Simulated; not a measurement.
# GaH3+ (doublet): correlated methods under varied settings at distance Ga1–H3 = 2.894 Å

Aim: run GaH3+ (doublet) at one geometry under a spread of methods and options, and see what each costs and gives.

Method: the settings change from run to run; program: unnamed code, Gaussian basis.

21 further runs of the same task are left out: 10 for a known fault of the program, 6 that didn't finish, 5 set aside as unsound or not needed.

### Step 1. The geometry

The geometry derives from a PBE0/def2-TZVP stationary point (not a proven minimum). One bond is set to the value named and the two fragments are kept rigid. No spin-orbit coupling is included. The filled d shell of Ga may be among the frozen orbitals whatever the setting's name suggests; the logs give the count.

4 atoms, charge 1, spin multiplicity 2.

Atoms are counted from 1 here; the program's logs count them from 0.

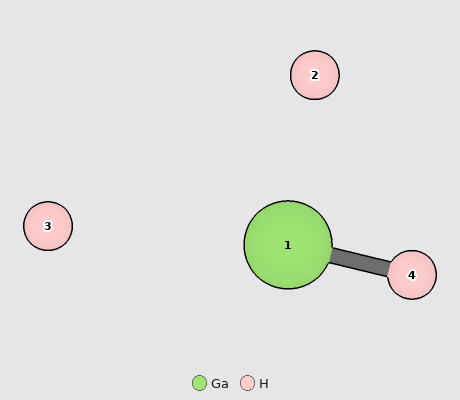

The structure; gallium green, hydrogen pink; atoms are numbered from 1 in the order of the file.

Geometry (Å):

```xyz
4
GaH3
Ga    0.0000    0.0238    0.0188
H     0.0000   -2.0488    0.0188
H     0.0000    0.2545   -2.8660
H     0.0000    0.1459    1.5460
```

### Step 2. MRCISD+Q(relaxed)(3,5)/cc-pVDZ

in.yaml

```yaml
crystal:
  periodic: [false, false, false]
  atoms:
    - {symbol: Ga, position_ang: [0.000000, 0.023829, 0.018810]}
    - {symbol: H, position_ang: [0.000000, -2.048762, 0.018810]}
    - {symbol: H, position_ang: [0.000000, 0.254483, -2.865983]}
    - {symbol: H, position_ang: [0.000000, 0.145934, 1.545980]}
basis:
  gaussian: {orbitals: cc-pVDZ}
total_charge: 1
magnetization: {spin_polarized: false, initial_magnetization: 1}
correlation: {method: fic_mrcisd_q_relaxed, electrons: outside_noble_gas, active_space: {window: {electrons: 3, orbitals: 5}, states: [{multiplicity: 2, weights: [1, 1, 1]}, {multiplicity: 4, weights: [1]}], root: 2}}
scf: {lower_state_search: off}
```

Launch:

```bash
dft run in.yaml --threads 1 --pin off --events-out ev --progress --plain --max-ram 2393MiB
```

Standard output, cut to the lines that bear on the results:

```text
Functional definition: HF
  name "HF"
  cite "Fock, Z. Phys. 61, 126 (1930) doi:10.1007/BF01340294"
  parent pbe
[...]
804 factors; integrals over basis functions are off by at most 2.5e-7 eV
[...]
mean field -52367.45985216 eV, -1924.4686536278 hartree, gradient 3.8e-6 eV, S^2 0.750000; 0 other end points of the search recorded, 0 dependent functions left out
reference -52367.45985216 eV, -1924.4686536278 hartree; 17, 16 occupied and 25, 26 virtual orbitals, 804 factors
state -52368.67527932 eV, -1924.5133197519 hartree
state -52367.99576503 eV, -1924.4883480624 hartree
state -52365.82827220 eV, -1924.4086941699 hartree
contracted CI cycle   1: correlation 0.00000000 eV, 0.0000000000 hartree, residual 7.67e0 eV
contracted CI cycle   2: correlation -1.26642248 eV, -0.0465401677 hartree, residual 1.72e0 eV
contracted CI cycle   3: correlation -1.33686945 eV, -0.0491290462 hartree, residual 7.52e-1 eV
contracted CI cycle   4: correlation -1.35185055 eV, -0.0496795913 hartree, residual 3.91e-1 eV
contracted CI cycle   5: correlation -1.35708970 eV, -0.0498721265 hartree, residual 2.27e-1 eV
contracted CI cycle   6: correlation -1.35869505 eV, -0.0499311221 hartree, residual 1.16e-1 eV
contracted CI cycle   7: correlation -1.35905803 eV, -0.0499444613 hartree, residual 6.19e-2 eV
contracted CI cycle   8: correlation -1.35916858 eV, -0.0499485239 hartree, residual 3.13e-2 eV
[...]
contracted CI cycle  43: correlation -1.59278656 eV, -0.0585338266 hartree, residual 2.69e-4 eV
contracted CI cycle  44: correlation -1.59278655 eV, -0.0585338263 hartree, residual 7.01e-4 eV
contracted CI cycle  45: correlation -1.59278656 eV, -0.0585338265 hartree, residual 1.35e-4 eV
state -52365.82827220 eV, -1924.4086941699 hartree; corrected -52367.56152126 eV, -1924.4723898983 hartree
state -52367.59147013 eV, -1924.4734904989 hartree
contracted CI cycle   1: correlation 0.00000000 eV, 0.0000000000 hartree, residual 7.32e0 eV
contracted CI cycle   2: correlation -1.24770799 eV, -0.0458524231 hartree, residual 1.63e0 eV
contracted CI cycle   3: correlation -1.33519443 eV, -0.0490674902 hartree, residual 7.62e-1 eV
contracted CI cycle   4: correlation -1.35770899 eV, -0.0498948852 hartree, residual 4.31e-1 eV
contracted CI cycle   5: correlation -1.36309120 eV, -0.0500926776 hartree, residual 1.54e-1 eV
contracted CI cycle   6: correlation -1.36370791 eV, -0.0501153415 hartree, residual 5.43e-2 eV
contracted CI cycle   7: correlation -1.36378022 eV, -0.0501179988 hartree, residual 1.89e-2 eV
contracted CI cycle   8: correlation -1.36378901 eV, -0.0501183216 hartree, residual 6.43e-3 eV
contracted CI cycle   9: correlation -1.36379011 eV, -0.0501183622 hartree, residual 2.37e-3 eV
contracted CI cycle  10: correlation -1.36379025 eV, -0.0501183672 hartree, residual 9.57e-4 eV
state -52367.59147013 eV, -1924.4734904989 hartree; corrected -52369.04919654 eV, -1924.5270609565 hartree
Total energy: -52367.56152126 eV, -1924.4723898983 hartree
Checks for a lower state left out: stability, starts, cluster_reference, orbital_swaps, neighbouring_geometries, increment
```

Run time: 4.6 s. Hardware: 1 thread of Arm Neoverse V1, shared host.

From the report: 50 determinants; active occupations (of the averaged states) 1.21, 1.08, 0.64, 0.06, 0.00.

### Step 3. CCSDT(Q) on ROHF/6-31G*

in.yaml

```yaml
crystal:
  periodic: [false, false, false]
  atoms:
    - {symbol: Ga, position_ang: [0.000000, 0.023829, 0.018810]}
    - {symbol: H, position_ang: [0.000000, -2.048762, 0.018810]}
    - {symbol: H, position_ang: [0.000000, 0.254483, -2.865983]}
    - {symbol: H, position_ang: [0.000000, 0.145934, 1.545980]}
basis:
  gaussian: {orbitals: "6-31G*"}
total_charge: 1
magnetization: {spin_polarized: false, initial_magnetization: 1}
correlation: {method: ccsdt_q, electrons: outside_noble_gas}
accuracy: high
scf: {lower_state_search: off}
```

The command is unchanged.

Standard output, cut to the lines that bear on the results:

```text
Functional definition: HF
  name "HF"
  cite "Fock, Z. Phys. 61, 126 (1930) doi:10.1007/BF01340294"
  parent pbe
[...]
710 factors; integrals over basis functions are off by at most 4.5e-9 eV
[...]
mean field -52360.60183643 eV, -1924.2166261982 hartree, gradient 1.2e-8 eV, S^2 0.750000; 0 other end points of the search recorded, 0 dependent functions left out
14 core orbitals not correlated: weight in the atoms' cores, before any rotation towards them, 0.999 or more for the frozen orbitals, at most 0.000 for the correlated occupied ones
reference -52360.60183643 eV, -1924.2166261982 hartree; 3, 2 occupied and 24, 25 virtual orbitals, 710 factors
second order -1.37766315 eV of doubles, -0.00320272 eV of singles
cycle   1  -1.78911807 eV  change   -4.1e-1 eV  update   8.8e-2
[...]
cycle  41  -2.34326714 eV  change   3.2e-10 eV  update  5.8e-10
perturbative correction 0.00091527 eV, 0.0000336355 hartree
Total energy: -52362.94418830 eV, -1924.3027060418 hartree
Checks for a lower state left out: stability, starts, cluster_reference, orbital_swaps, neighbouring_geometries, increment
```

Run time: 6 s. Hardware: 1 thread of Arm Neoverse V1, shared host.

From the report: correlation -2.3424 eV; T1 0.100; largest double amplitude 0.24.

### Step 4. CASSCF(1,7)/def2-SVP

in.yaml, as its differences from that of step 3:

```diff
@@ -8,7 +8,6 @@
 basis:
-  gaussian: {orbitals: "6-31G*"}
+  gaussian: {orbitals: def2-SVP}
 total_charge: 1
 magnetization: {spin_polarized: false, initial_magnetization: 1}
-correlation: {method: ccsdt_q, electrons: outside_noble_gas}
-accuracy: high
-scf: {lower_state_search: off}
+hamiltonian: {pseudopotentials: {relativity: none}}
+correlation: {active_space: {window: {electrons: 1, orbitals: 7}}}
```

Same command.

Standard output:

```text
Functional definition: HF
  name "HF"
  cite "Fock, Z. Phys. 61, 126 (1930) doi:10.1007/BF01340294"
  parent pbe
  exchange = exact_x
  correlation = 0
476 factors; integrals over basis functions are off by at most 1.1e-3 eV
mean field evaluation 1: about -52359.5315 eV, gradient 9.8e0 eV
mean field evaluation 2: about -52359.5353 eV, gradient 9.8e0 eV
mean field evaluation 4: about -52360.9554 eV, gradient 3.3e0 eV
mean field evaluation 8: about -52361.5668 eV, gradient 6.9e-1 eV
mean field evaluation 16: about -52358.5863 eV, gradient 6.7e0 eV
mean field -52361.57835908 eV, -1924.2525127436 hartree, gradient 4.2e-6 eV, S^2 0.750000; 2 other end points of the search recorded, 0 dependent functions left out
reference -52361.57835908 eV, -1924.2525127436 hartree; 17, 16 occupied and 30, 31 virtual orbitals, 476 factors
state -52361.57835908 eV, -1924.2525127436 hartree
Total energy: -52361.57835908 eV, -1924.2525127436 hartree
```

Wall time 3.2 s (1 thread of Arm Neoverse V1, shared host).

From the report: 7 determinants; active occupations 1.00, 0.00, 0.00, 0.00, 0.00, 0.00, 0.00. With so small a space the active step adds no correlation: the energy is the mean field's.

### Step 5. CCSDT(Q) on ROHF/cc-pVDZ

in.yaml, as its differences from that of step 4:

```diff
@@ -8,6 +8,6 @@
 basis:
-  gaussian: {orbitals: def2-SVP}
+  gaussian: {orbitals: cc-pVDZ, point_charges: [{charge: -1.00, position_ang: [4.749, -0.037, 0.647]}]}
 total_charge: 1
 magnetization: {spin_polarized: false, initial_magnetization: 1}
-hamiltonian: {pseudopotentials: {relativity: none}}
-correlation: {active_space: {window: {electrons: 1, orbitals: 7}}}
+correlation: {method: ccsdt_q, electrons: outside_noble_gas}
+output: {forces: true}
```

The command is unchanged.

Standard output, cut to the lines that bear on the results:

```text
Functional definition: HF
  name "HF"
  cite "Fock, Z. Phys. 61, 126 (1930) doi:10.1007/BF01340294"
  parent pbe
[...]
804 factors; integrals over basis functions are off by at most 2.5e-7 eV
[...]
mean field -52370.48455425 eV, -1924.5798093791 hartree, gradient 1.8e-6 eV, S^2 0.750000; 1 other end points of the search recorded, 0 dependent functions left out
[...]
determinant -52370.48455425 eV, -1924.5798093791 hartree, with singles and doubles -52372.98590839 eV, -1924.6717324485 hartree
determinant -52369.22999210 eV, -1924.5337050708 hartree, with singles and doubles -52373.05639153 eV, -1924.6743226562 hartree
determinant -52369.22999210 eV, -1924.5337050708 hartree, with singles and doubles -52373.00012891 eV, -1924.6722550430 hartree
determinant -52370.48455425 eV, -1924.5798093791 hartree, with singles and doubles -52372.99788692 eV, -1924.6721726514 hartree
[...]
14 core orbitals not correlated: weight in the atoms' cores, before any rotation towards them, 0.999 or more for the frozen orbitals, at most 0.000 for the correlated occupied ones
reference -52370.48455425 eV, -1924.5798093791 hartree; 3, 2 occupied and 25, 26 virtual orbitals, 804 factors
second order -1.64375640 eV of doubles, -0.00337733 eV of singles
cycle   1  -2.07499875 eV  change   -4.3e-1 eV  update   8.5e-2
[...]
cycle  33  -2.61283084 eV  change    4.2e-7 eV  update   3.9e-7
perturbative correction -0.00048657 eV, -0.0000178810 hartree
[...]
Total energy: -52373.09787165 eV, -1924.6758470224 hartree
Atom 0 at     0.000000     0.023829     0.018810 Å, force     0.735833    -2.349525    -0.508171 eV/Å
Atom 1 at     0.000000    -2.048762     0.018810 Å, force    -0.023920     1.211849    -0.777079 eV/Å
Atom 2 at     0.000000     0.254483    -2.865983 Å, force     0.001022    -0.026240     0.466960 eV/Å
Atom 3 at     0.000000     0.145934     1.545980 Å, force    -0.064742     1.146789     0.925473 eV/Å
Dipole moment:     0.115755     0.098195    -0.126940 e Å
```

It took 25 s on 1 thread of Arm Neoverse V1, shared host; peak memory 0.29 GiB.

From the report: correlation -2.6133 eV; T1 0.096; largest double amplitude 0.24.

### Step 6. HF/STO-3G

in.yaml

```yaml
crystal:
  periodic: [false, false, false]
  atoms:
    - {symbol: Ga, position_ang: [0.000000, 0.023829, 0.018810]}
    - {symbol: H, position_ang: [0.000000, -2.048762, 0.018810]}
    - {symbol: H, position_ang: [0.000000, 0.254483, -2.865983]}
    - {symbol: H, position_ang: [0.000000, 0.145934, 1.545980]}
basis:
  gaussian: {orbitals: STO-3G}
total_charge: 1
magnetization: {spin_polarized: false, initial_magnetization: 1}
hamiltonian: {xc: hf}
scf: {lower_state_search: off}
output: {forces: true, orbitals: {seedname: orbitals}}
```

Launched as before.

Standard output, cut to the lines that bear on the results:

```text
Functional definition: HF
  name "HF"
  cite "Fock, Z. Phys. 61, 126 (1930) doi:10.1007/BF01340294"
  parent pbe
[...]
208 factors; integrals over basis functions are off by at most 5.8e-5 eV
[...]
mean field -51759.22034711 eV, -1902.1162640965 hartree, gradient 2.5e-6 eV, S^2 0.750000; 0 other end points of the search recorded, 0 dependent functions left out
[...]
reference -51759.22034711 eV, -1902.1162640965 hartree; 17, 16 occupied and 4, 5 virtual orbitals, 208 factors
Total energy: -51759.22034711 eV, -1902.1162640965 hartree
Atom 0 at     0.000000     0.023829     0.018810 Å, force    -0.000000    -5.957658     3.384655 eV/Å
Atom 1 at     0.000000    -2.048762     0.018810 Å, force     0.000000     4.417878    -1.220412 eV/Å
Atom 2 at     0.000000     0.254483    -2.865983 Å, force    -0.000000     0.012867     0.272526 eV/Å
Atom 3 at     0.000000     0.145934     1.545980 Å, force     0.000000     1.526913    -2.436769 eV/Å
Dipole moment:    -0.000000     0.055835    -0.313801 e Å
Checks for a lower state left out: stability, starts, cluster_reference, orbital_swaps, neighbouring_geometries, increment
```

Run time: 0.15 s. Hardware: 1 thread of Arm Neoverse V1, shared host.

### Step 7. NEVPT2(3,3)/def2-mTZVP

in.yaml, as its differences from that of step 6:

```diff
@@ -8,7 +8,6 @@
 basis:
-  gaussian: {orbitals: STO-3G}
+  gaussian: {orbitals: def2-mTZVP}
 total_charge: 1
 magnetization: {spin_polarized: false, initial_magnetization: 1}
-hamiltonian: {xc: hf}
-scf: {lower_state_search: off}
-output: {forces: true, orbitals: {seedname: orbitals}}
+correlation: {method: sc_nevpt2, electrons: valence, active_space: {window: {electrons: 3, orbitals: 3}, states: [{multiplicity: 2, weights: [0.5, 1, 0.5]}, {multiplicity: 4, weights: [1]}]}}
+output: {forces: true}
```

Launched as before.

Standard output, cut to the lines that bear on the results:

```text
Functional definition: HF
  name "HF"
  cite "Fock, Z. Phys. 61, 126 (1930) doi:10.1007/BF01340294"
  parent pbe
[...]
723 factors; integrals over basis functions are off by at most 2.6e-7 eV
[...]
mean field -52368.26174702 eV, -1924.4981227203 hartree, gradient 2.3e-6 eV, S^2 0.750000; 1 other end points of the search recorded, 0 dependent functions left out
reference -52368.26174702 eV, -1924.4981227203 hartree; 17, 16 occupied and 28, 29 virtual orbitals, 723 factors
state -52369.09722087 eV, -1924.5288258179 hartree
state -52368.54434989 eV, -1924.5085081843 hartree
state -52364.62125282 eV, -1924.3643370262 hartree
state -52369.09722087 eV, -1924.5288258179 hartree; corrected -52373.53364270 eV, -1924.6918613129 hartree
state -52368.54434989 eV, -1924.5085081843 hartree; corrected -52372.92511792 eV, -1924.6694984398 hartree
state -52364.62125282 eV, -1924.3643370262 hartree; corrected -52370.46331361 eV, -1924.5790288002 hartree
state -52368.24370350 eV, -1924.4974596332 hartree
state -52368.24370350 eV, -1924.4974596332 hartree; corrected -52372.55088932 eV, -1924.6557457923 hartree
[...]
Total energy: -52372.49149513 eV, -1924.6535630962 hartree
Atom 0 at     0.000000     0.023829     0.018810 Å, force     0.000000    -0.514218    -0.987557 eV/Å
Atom 1 at     0.000000    -2.048762     0.018810 Å, force    -0.000000     0.470956     0.029405 eV/Å
Atom 2 at     0.000000     0.254483    -2.865983 Å, force    -0.000000     0.003271    -0.040716 eV/Å
Atom 3 at     0.000000     0.145934     1.545980 Å, force    -0.000000     0.039991     0.998869 eV/Å
Dipole moment:    -0.000000    -0.122005    -0.017871 e Å
```

Run time: 2.8 s. Hardware: 1 thread of Arm Neoverse V1, shared host.

From the report: 9 determinants; active occupations (of the averaged states) 1.20, 1.07, 0.73.

### Step 8. CCSD/def2-SVPD

in.yaml

```yaml
crystal:
  periodic: [false, false, false]
  atoms:
    - {symbol: Ga, position_ang: [0.000000, 0.023829, 0.018810]}
    - {symbol: H, position_ang: [0.000000, -2.048762, 0.018810]}
    - {symbol: H, position_ang: [0.000000, 0.254483, -2.865983]}
    - {symbol: H, position_ang: [0.000000, 0.145934, 1.545980]}
basis:
  gaussian: {orbitals: def2-SVPD}
total_charge: 1
magnetization: {spin_polarized: true, initial_magnetization: 1}
hamiltonian: {xc: {name: r2SCAN}}
correlation: {method: ccsd, electrons: valence}
```

The command is unchanged.

Standard output, cut to the lines that bear on the results:

```text
Functional definition: r2SCAN
  name "r2SCAN"
  cite "Furness, Kaplan, Ning, Perdew & Sun, J. Phys. Chem. Lett. 11, 8208 (2020) doi:10.1021/acs.jpclett.0c02405"
  cite "Furness, Kaplan, Ning, Perdew & Sun, J. Phys. Chem. Lett. 11, 9248 (2020) doi:10.1021/acs.jpclett.0c03077"
  parent r2scan
[...]
601 factors; integrals over basis functions are off by at most 1.6e-3 eV
[...]
mean field -52406.13746258 eV, -1925.8900295940 hartree, gradient 1.2e-6 eV, S^2 1.218596; 6 other end points of the search recorded, 0 dependent functions left out
9 core orbitals not correlated: weight in the atoms' cores, before any rotation towards them, 1.000 or more for the frozen orbitals, at most 0.000 for the correlated occupied ones
reference -52361.81751606 eV, -1924.2613016005 hartree; 8, 7 occupied and 45, 46 virtual orbitals, 601 factors
second order -5.54619034 eV of doubles, -0.51598677 eV of singles
cycle   1  -5.40307772 eV  change    6.4e-1 eV  update   9.0e-2
[...]
cycle  24  -5.92810482 eV  change    8.2e-6 eV  update   2.5e-6
Total energy: -52367.74562088 eV, -1924.4791554344 hartree
```

Wall time 18 s (1 thread of Arm Neoverse V1, shared host).

From the report: ⟨S²⟩ of the determinant 1.219 (pure doublet: 0.75); correlation -5.9281 eV; T1 0.039; largest double amplitude 0.14. The orbitals are Kohn-Sham ones, so correlation energy and T1 don't compare with those on Hartree-Fock orbitals.

### Step 9. HF/def2-SVPD

in.yaml, as its differences from that of step 8:

```diff
@@ -11,3 +11,3 @@
 magnetization: {spin_polarized: true, initial_magnetization: 1}
-hamiltonian: {xc: {name: r2SCAN}}
-correlation: {method: ccsd, electrons: valence}
+hamiltonian: {xc: hf}
+output: {orbitals: {seedname: orbitals}}
```

The command is unchanged.

Standard output:

```text
Functional definition: HF
  name "HF"
  cite "Fock, Z. Phys. 61, 126 (1930) doi:10.1007/BF01340294"
  parent pbe
  exchange = exact_x
  correlation = 0
601 factors; integrals over basis functions are off by at most 1.6e-3 eV
mean field evaluation 1: about -52359.7599 eV, gradient 8.5e0 eV
mean field evaluation 2: about -52359.7606 eV, gradient 8.5e0 eV
mean field evaluation 4: about -52361.6973 eV, gradient 2.6e0 eV
mean field evaluation 8: about -52362.5557 eV, gradient 9.8e-1 eV
mean field evaluation 16: about -52362.5839 eV, gradient 2.4e-5 eV
mean field evaluation 32: about -52362.2794 eV, gradient 4.7e-1 eV
mean field evaluation 64: about -52362.2759 eV, gradient 3.3e-1 eV
mean field -52362.58389552 eV, -1924.2894655262 hartree, gradient 2.4e-5 eV, S^2 1.501516; 3 other end points of the search recorded, 0 dependent functions left out
reference -52362.58389552 eV, -1924.2894655262 hartree; 17, 16 occupied and 45, 46 virtual orbitals, 601 factors
Total energy: -52362.58389552 eV, -1924.2894655262 hartree
```

Run time: 2.1 s. Hardware: 1 thread of Arm Neoverse V1, shared host.

From the report: ⟨S²⟩ of the determinant 1.502 (pure doublet: 0.75). The determinant is far from a pure spin state, so its energy mixes those of several spin states (harmless only where they are near-degenerate, as at dissociation).

### Step 10. MP2 on ROHF/6-31G

in.yaml, as its differences from that of step 9:

```diff
@@ -8,6 +8,5 @@
 basis:
-  gaussian: {orbitals: def2-SVPD}
+  gaussian: {orbitals: 6-31G}
 total_charge: 1
-magnetization: {spin_polarized: true, initial_magnetization: 1}
-hamiltonian: {xc: hf}
-output: {orbitals: {seedname: orbitals}}
+magnetization: {spin_polarized: false, initial_magnetization: 1}
+correlation: {method: mp2, electrons: outside_noble_gas}
```

Same command.

Standard output, cut to the lines that bear on the results:

```text
Functional definition: HF
  name "HF"
  cite "Fock, Z. Phys. 61, 126 (1930) doi:10.1007/BF01340294"
  parent pbe
[...]
350 factors; integrals over basis functions are off by at most 7.0e-4 eV
[...]
mean field -52359.30554900 eV, -1924.1689885137 hartree, gradient 2.2e-6 eV, S^2 0.750000; 2 other end points of the search recorded, 0 dependent functions left out
unrestricted determinant -52360.24269327 eV, -1924.2034279304 hartree, S^2 1.5003
14 core orbitals not correlated: weight in the atoms' cores, before any rotation towards them, 0.997 or more for the frozen orbitals, at most 0.001 for the correlated occupied ones
reference -52359.30554900 eV, -1924.1689885137 hartree; 3, 2 occupied and 18, 19 virtual orbitals, 350 factors
second order -1.18141650 eV of doubles, -0.00328895 eV of singles
Total energy: -52360.49025445 eV, -1924.2125256359 hartree
```

Wall time 0.54 s (1 thread of Arm Neoverse V1, shared host).

### Step 11. All runs side by side

```csv
level,correlated,functions,energy (eV),time
"MRCISD+Q(relaxed)(3,5)/cc-pVDZ (excited root 2 of an average)",outside noble gas,42,-52367.5615,4.6 s
CCSDT(Q) on ROHF/6-31G*,outside noble gas,41,-52362.9442,6 s
"CASSCF(1,7)/def2-SVP",,47,-52361.5784,3.2 s
CCSDT(Q) on ROHF/cc-pVDZ (beside a point charge),outside noble gas,42,-52373.0979,25 s
HF/STO-3G,,21,-51759.2203,0.15 s
"NEVPT2(3,3)/def2-mTZVP (mean of several states)",valence,45,-52372.4915,2.8 s
CCSD/def2-SVPD (on r2SCAN orbitals),valence,62,-52367.7456,18 s
HF/def2-SVPD,,62,-52362.5839,2.1 s
MP2 on ROHF/6-31G,outside noble gas,35,-52360.4903,0.54 s
```

### Step 12. Summary of results

| quantity | value |
| --- | --- |
| runs | 9 |
| quickest | HF/STO-3G, 0.15 s |
| slowest | CCSDT(Q) on ROHF/cc-pVDZ (beside a point charge), 25 s |

What this shows: Total energies in different bases, with other cores or another treatment of relativity can't be set against each other. CCSDT(Q) on ROHF/cc-pVDZ (beside a point charge) took 167 times as long as HF/STO-3G; the jobs differ in more than the method.
